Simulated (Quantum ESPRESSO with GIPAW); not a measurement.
# Chemical-shift anisotropy of ¹¹⁹Sn in SnS₂

SnS₂ (space group P6₃mc, No. 186). Shieldings were computed by the GIPAW method with PBEsol in Quantum ESPRESSO, after the atoms had been relaxed in the given cell. The plot shows what the Sn site would give in a powder that doesn't spin, from the shielding tensor alone; couplings to other nuclei are left out, and 4.1 ppm of broadening is added. No reference line is used, so all values count from the isotropic shift.

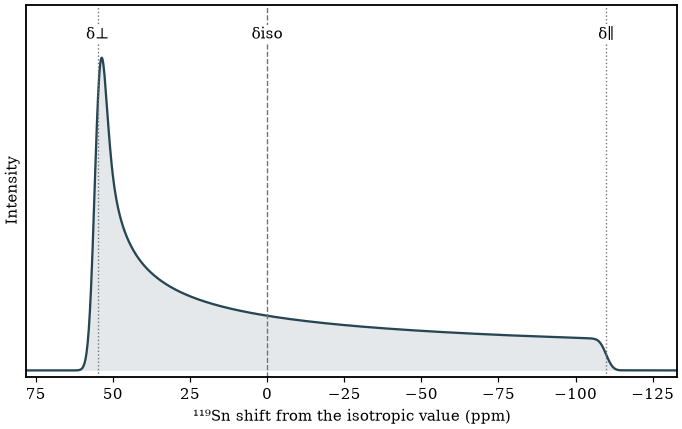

Each Sn atom has six S at 2.58 Å. Two of the three principal shifts coincide, so the pattern has one high edge at δ⊥ = 55.0 ppm, where the field lies across the unique axis, and runs out at δ∥ = −109.9 ppm, where it lies along it. Far more crystallites have the axis across the field than along it, which is why the edge at δ⊥ is the high one. The span is 164.9 ppm and the skew 1.00. Fast spinning at the magic angle would gather all this into one line at zero, the mean of the three. No spin–orbit coupling is included, which matters for Sn and for light atoms bound to it. SnS₂ normally takes another structure (P3̄m1).

Wall times in the study that this comes from, which may hold more runs than are used here (PBEsol, SnS2, 6 atoms, k-mesh 14×14×4, cutoff 55 Ry), all on 4 MPI ranks of Arm Neoverse V1, shared host:

| program | run | wall time |
| --- | --- | --- |
| Quantum ESPRESSO's pw.x | SCF | 2 min |
| Quantum ESPRESSO's gipaw.x | NMR shieldings | 35 min |

Each time is that of one step. Some steps read the files of earlier runs, which need not all be listed here.

[This study's Quantum ESPRESSO runs used a patched development version (8.0dev).]
